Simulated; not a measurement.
# BN: a line through an energy map

How does the energy of BN (P6_3mc, No. 186; 4 atoms in the cell) vary with strain +e along z and -e/2 along x and y, at amplitude of mode 4 (472 cm⁻¹) = −0.100 Å?

Computed with an electronic-structure code (DFT PBE, scalar-relativistic, plane waves, PAW, unless a step's input says otherwise).

11 further runs of the same task are left out: 11 set aside as unsound or not needed.

**Experimental background.**

Q: What are the lattice constants?
A: High-resolution electron microscopy of a relaxed epitaxial film on c-plane sapphire gives approximately a = 2.58 Å and c = 4.29 Å [2]. The c value is unusually long, as bulk samples usually give about 4.2 Å. Zero-point motion lengthens both constants by roughly 0.01 Å over a static calculation, but it is present in film and bulk alike and so doesn't explain the excess.

Q: How stiff is it?
A: A Young's modulus of about 860 GPa is quoted from earlier work on a millimetre-size bulk crystal of 98% purity [2]. Nanoindentation of the sapphire-supported film along [0001], to a depth of only 15 nm, gives 339 GPa [2]. The film value lies even below the modulus of sapphire, roughly 400 GPa, so the substrate alone can't explain it; defects in the film may contribute. The bulk value is the better one for comparison with a perfect crystal.

Q: When does hexagonal BN transform?
A: On compression at room temperature, a Raman frequency drops abruptly near 13 GPa, with small hysteresis [1]. The authors believe that the new phase is wurtzite, citing earlier x-ray work and calculations [1]. This onset need not match a computed enthalpy crossing.

Q: How does the Raman mode then shift?
A: It rises by about 3.8 cm⁻¹/GPa above the transition [1].

Sources

[1] "Comparative High Pressure Raman Study of Boron Nitride Nanotubes and Hexagonal Boron Nitride" (2006, arXiv:cond-mat/0603223)
[2] "Chemically stabilized epitaxial wurtzite-BN thin film" (2018, arXiv:1801.09329)

The runs below aren't set against these values.

### 1 The system as given

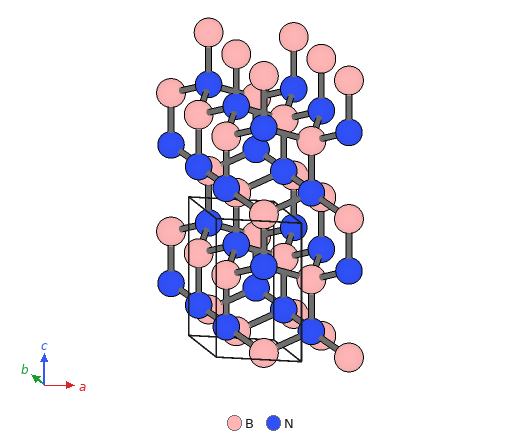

Start, viewed slightly off an axis; boron pink, nitrogen blue. 2×3×2 cells are drawn. Atoms on the faces are drawn again on the opposite ones.

Structure file:

```
CELL_PARAMETERS angstrom
2.55462 0.00000 0.00000
-1.27731 2.21237 0.00000
0.00000 0.00000 4.22455
ATOMIC_POSITIONS crystal
B 0.66667 0.33333 0.99981
B 0.33333 0.66667 0.49981
N 0.66667 0.33333 0.62519
N 0.33333 0.66667 0.12519
```

It goes back to an entry of the Materials Project, which need not be the stable form.

It is the result of an earlier relaxation at this level (volume 5.97 Å³/atom; gap on the mesh: 5.23 eV).

### 2 The scan

The energy is mapped over a normal mode and a strain (zone-centre modes of the cell shown) (x along [1 0 0], y along [1 2 0], z along [0 0 1] of the conventional cell).

The axes are (1) amplitude of mode 4 (472 cm⁻¹), largest displacement in the unstrained cell: 11 values from −0.125 Å; (2) strain +e along z and -e/2 along x and y: 7 values from −7.00 %.

Nothing else is relaxed (the pattern is fixed in fractional coordinates). Energies count from the relaxed high-symmetry cell. Points are written as (first, second).

The modes come from a phonon run on the reference cell, made beforehand.

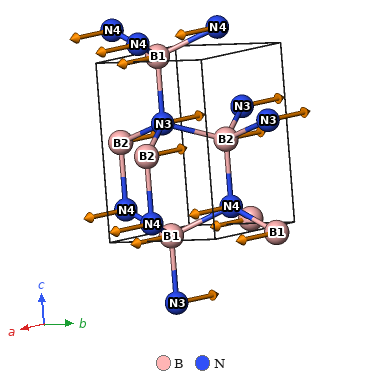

The reference structure; orange arrows give the pattern of the mode.

The patterns, per unit of each coordinate (Å):

| atom | x1 | y1 | z1 |
| --- | --- | --- | --- |
| B1 | 0.934 | 0.000 | 0.000 |
| B2 | -0.934 | 0.000 | 0.000 |
| N3 | -1.000 | 0.000 | 0.000 |
| N4 | 1.000 | 0.000 | 0.000 |

### 3 The run at (−0.100 Å, −7.00 %)

Contents of input.yaml:

```yaml
crystal:
  lattice:
    - [2.6440331621, 0.0, 0.0]
    - [-1.3220165811, 2.2897998868, 0.0]
    - [0.0, 0.0, 3.9288309978]
  atoms:
    - { symbol: B, position: [0.630100032, 0.3333333333, 0.9998064453] }
    - { symbol: B, position: [0.369899968, 0.6666666667, 0.4998064453] }
    - { symbol: "N", position: [0.7058114102, 0.3333333333, 0.6251935547] }
    - { symbol: "N", position: [0.2941885898, 0.6666666667, 0.1251935547] }
basis:
  ecutwfc: 520.0
kpoints:
  mp_grid: { grid: [12, 12, 6] }
hamiltonian:
  xc: pbe
scf:
  occupations: { method: gaussian, width: 0.05 }
output:
  forces: true
  stress: true
  eigenvalues: true
  write_density: true
  write_potential: true
  elf: true
  volumetric_format: npy
```

On the command line:

```bash
$ dft run input.yaml --threads 1 --pin off --max-ram 2048MiB --backend cpu --events-out ev --progress --plain --runs-dir out
```

The log of the run, cut to the lines that bear on the results:

```text
Warning: RAYON_NUM_THREADS=1 ignored (pool sized by the plan → 1); use --threads N
[...]
Pseudopotentials: kind: paw
Pseudopotential: B, paw, valence charge 3, recommended cutoff 420 eV (normal), B.paw
Pseudopotential: N, paw, valence charge 5, recommended cutoff 420 eV (normal), N.paw
Functional definition: PBE
[...]
Crystal: 4 atoms, lattice volume = 23.786 Å³
Basis set: ecut = 520 eV, 627 PW (Γ), exchange–correlation on 40×40×60 points (8 copies of the dense FFT grid, shifted against one another)
Bands: 12, of which v1, the nominal top of the filled ones, is band 8 counted from 1 (7 counted from 0)
Symmetry: 2 space group operations
Space group: P21 (ITA 4), of the structure as read, at distance tolerance 2.9e-5 Å
k-points: 296 of 864 (time reversal used)
[...]
SCF iter   1: F=—  HF=-1083.736209 eV  |F-HF|=—  |Δ(HF+E_count)|=         —  Δρ=4.19e-3  dr2=1.62e-3  ethr=1.77e-3  ⟨swp⟩=5.7  Hψ=19361  notcnv=0
[...]
SCF iter   6: F=-1083.736628 eV  HF=-1083.736628 eV  |F-HF|=5.46e-10  |Δ(HF+E_count)|=   1.83e-8  Δρ=2.66e-6  dr2=5.60e-10  ethr=1.07e-10  ⟨swp⟩=5.2  Hψ=19352  notcnv=0
[...]
SCF converged after 6 iterations
Free energy (F): -1083.736628 eV
[...]
E sigma→0 (E₀):  -1083.736628 eV
Fermi energy:    14.009466 eV
[...]
--- Forces (eV/Å), atoms counted from 1 ---
  atom   1  B      0.82654512    -0.06504291     0.56316272
  atom   2  B     -0.82654512     0.06504291     0.56316272
  atom   3  N     -1.13179659    -0.07998255    -0.56315632
  atom   4  N      1.13179659     0.07998255    -0.56315632
[...]
--- Stress (GPa, compression-positive) ---
      -30.698377       4.598276       0.000000
        4.598303     -27.433712       0.000000
        0.000000       0.000000      78.188402
  P = ⅓ Tr σ = 6.6854 GPa (66.854 kbar)
--- Band table (eV; the first three rows and the last of 296) ---
  k-point 0: bands = ["-9.1246", "-4.0447", "0.7290", "8.1992", "8.4757", "10.8628", "11.1341", "11.3733", "17.8579", "18.5814", "19.6458", "20.2617"]
[...]
```

It took 13 s on 1 thread of Intel Xeon Platinum 8259CL at 2.50GHz (Skylake/Cascade Lake), shared host; peak memory 0.46 GiB.

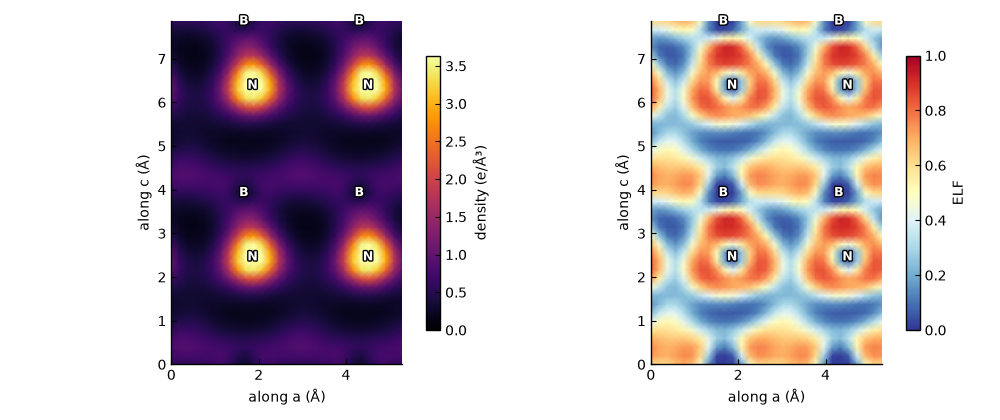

Density (left) and ELF (right) in a lattice plane of the grid's cell (edges 2.64 and 3.93 Å, at 0.333 of the third edge), which holds B and N. Only atoms in the plane are labelled. Both are smooth fields of the valence electrons: close to the nuclei they are not physical.

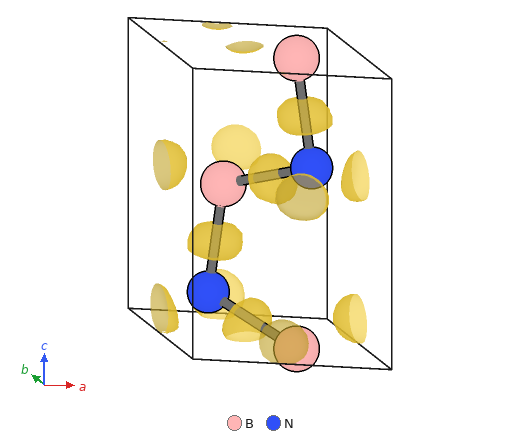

Surface of ELF = 0.85, drawn in one cell.

The highest ELF values outside the cores: 0.92 on the B–N line, 0.8 Å from B.

Energy on the map's scale: 0.76 eV.

### 4 Grid point (−0.100 Å, −4.67 %)

input.yaml, as its differences from that of step 3:

```diff
@@ -2,5 +2,5 @@
   lattice:
-    - [2.6440331621, 0.0, 0.0]
-    - [-1.3220165811, 2.2897998868, 0.0]
-    - [0.0, 0.0, 3.9288309978]
+    - [2.6142718227, 0.0, 0.0]
+    - [-1.3071359114, 2.2640258108, 0.0]
+    - [0.0, 0.0, 4.0272630002]
   atoms:
@@ -22,5 +22 @@
   eigenvalues: true
-  write_density: true
-  write_potential: true
-  elf: true
-  volumetric_format: npy
```

On the command line:

```bash
$ dft run input.yaml --threads 1 --pin off --max-ram 2048MiB --backend cpu --events-out ev --progress --plain --runs-dir out
```

The log of the run, cut to the lines that bear on the results:

```text
[...]
SCF converged after 6 iterations
Free energy (F): -1084.054430 eV
[...]
E sigma→0 (E₀):  -1084.054430 eV
Fermi energy:    13.890957 eV
[...]
--- Forces (eV/Å), atoms counted from 1 ---
  atom   1  B      0.84163824    -0.05649426     0.23539235
  atom   2  B     -0.84163824     0.05649426     0.23539235
  atom   3  N     -1.16248365    -0.06949723    -0.23538879
  atom   4  N      1.16248365     0.06949723    -0.23538879
[...]
--- Stress (GPa, compression-positive) ---
      -22.310186       4.179052       0.000000
        4.179087     -19.121193       0.000000
        0.000000       0.000000      49.378598
  P = ⅓ Tr σ = 2.6491 GPa (26.491 kbar)
--- Band table (eV; the first three rows and the last of 296) ---
  k-point 0: bands = ["-9.1153", "-4.3581", "0.5825", "8.4629", "8.7284", "10.8667", "11.1482", "11.2891", "18.3066", "18.9489", "19.9944", "20.5345"]
[...]
```

It took 9.1 s on 1 thread of Intel Xeon Platinum 8259CL at 2.50GHz (Skylake/Cascade Lake), shared host; peak memory 0.47 GiB.

On the map this point reads 0.44 eV.

### 5 Point (−0.100 Å, −2.33 %)

input.yaml, as its differences from that of step 4:

```diff
@@ -2,5 +2,5 @@
   lattice:
-    - [2.6142718227, 0.0, 0.0]
-    - [-1.3071359114, 2.2640258108, 0.0]
-    - [0.0, 0.0, 4.0272630002]
+    - [2.5843827521, 0.0, 0.0]
+    - [-1.2921913761, 2.2381411164, 0.0]
+    - [0.0, 0.0, 4.1261174576]
   atoms:
```

On the command line:

```bash
$ dft run input.yaml --threads 1 --pin off --max-ram 2048MiB --backend cpu --events-out ev --progress --plain --runs-dir out
```

The log of the run, cut to the lines that bear on the results:

```text
[...]
SCF converged after 6 iterations
Free energy (F): -1084.240496 eV
[...]
E sigma→0 (E₀):  -1084.240496 eV
Fermi energy:    13.801338 eV
[...]
--- Forces (eV/Å), atoms counted from 1 ---
  atom   1  B      0.83635595    -0.04908028     0.06122790
  atom   2  B     -0.83635595     0.04908028     0.06122790
  atom   3  N     -1.17000157    -0.06084306    -0.06122586
  atom   4  N      1.17000157     0.06084306    -0.06122586
[...]
--- Stress (GPa, compression-positive) ---
      -12.806139       3.813536       0.000000
        3.813571      -9.735377       0.000000
        0.000000       0.000000      23.625478
  P = ⅓ Tr σ = 0.3613 GPa (3.613 kbar)
--- Band table (eV; the first three rows and the last of 296) ---
  k-point 0: bands = ["-9.1104", "-4.6754", "0.4691", "8.7337", "8.9872", "10.8939", "11.1128", "11.2403", "18.7421", "19.3201", "20.4426", "20.6784"]
[...]
```

It took 9.5 s on 1 thread of Intel Xeon Platinum 8259CL at 2.50GHz (Skylake/Cascade Lake), shared host; peak memory 0.47 GiB.

On the map this point reads 0.26 eV.

### 6 The run at (−0.100 Å, 0.00 %)

input.yaml, as its differences from that of step 5:

```diff
@@ -2,5 +2,5 @@
   lattice:
-    - [2.5843827521, 0.0, 0.0]
-    - [-1.2921913761, 2.2381411164, 0.0]
-    - [0.0, 0.0, 4.1261174576]
+    - [2.5546214127, 0.0, 0.0]
+    - [-1.2773107064, 2.2123670404, 0.0]
+    - [0.0, 0.0, 4.22454946]
   atoms:
```

On the command line:

```bash
$ dft run input.yaml --threads 1 --pin off --max-ram 2048MiB --backend cpu --events-out ev --progress --plain --runs-dir out
```

The log of the run, cut to the lines that bear on the results:

```text
Warning: RAYON_NUM_THREADS=1 ignored (pool sized by the plan → 1); use --threads N
[...]
Pseudopotentials: kind: paw
Pseudopotential: B, paw, valence charge 3, recommended cutoff 420 eV (normal), B.paw
Pseudopotential: N, paw, valence charge 5, recommended cutoff 420 eV (normal), N.paw
Functional definition: PBE
[...]
Crystal: 4 atoms, lattice volume = 23.876 Å³
Basis set: ecut = 520 eV, 651 PW (Γ), exchange–correlation on 40×40×64 points (8 copies of the dense FFT grid, shifted against one another)
Bands: 12, of which v1, the nominal top of the filled ones, is band 8 counted from 1 (7 counted from 0)
Symmetry: 2 space group operations
Space group: P21 (ITA 4), of the structure as read, at distance tolerance 2.9e-5 Å
k-points: 296 of 864 (time reversal used)
[...]
SCF iter   1: F=—  HF=-1084.303592 eV  |F-HF|=—  |Δ(HF+E_count)|=         —  Δρ=3.26e-3  dr2=1.22e-3  ethr=1.77e-3  ⟨swp⟩=5.6  Hψ=19320  notcnv=0
[...]
SCF iter   6: F=-1084.304032 eV  HF=-1084.304032 eV  |F-HF|=9.20e-10  |Δ(HF+E_count)|=   1.57e-7  Δρ=2.54e-6  dr2=4.53e-10  ethr=3.47e-10  ⟨swp⟩=2.1  Hψ=13004  notcnv=0
[...]
SCF converged after 6 iterations
Free energy (F): -1084.304032 eV
[...]
E sigma→0 (E₀):  -1084.304032 eV
Fermi energy:    13.741371 eV
[...]
--- Forces (eV/Å), atoms counted from 1 ---
  atom   1  B      0.81636280    -0.04277531     0.01701399
  atom   2  B     -0.81636280     0.04277531     0.01701399
  atom   3  N     -1.15949263    -0.05378672    -0.01701258
  atom   4  N      1.15949263     0.05378672    -0.01701258
[...]
--- Stress (GPa, compression-positive) ---
       -2.334180       3.489652       0.000000
        3.489682       0.590406      -0.000000
        0.000000      -0.000000       0.838469
  P = ⅓ Tr σ = -0.3018 GPa (-3.018 kbar)
--- Band table (eV; the first three rows and the last of 296) ---
  k-point 0: bands = ["-9.1103", "-4.9897", "0.3831", "9.0106", "9.2517", "10.9465", "11.0311", "11.2281", "19.1674", "19.6623", "19.6843", "20.9813"]
[...]
```

It took 9.1 s on 1 thread of Intel Xeon Platinum 8259CL at 2.50GHz (Skylake/Cascade Lake), shared host; peak memory 0.47 GiB.

On the map this point reads 0.19 eV.

[end of part 1 of 2]
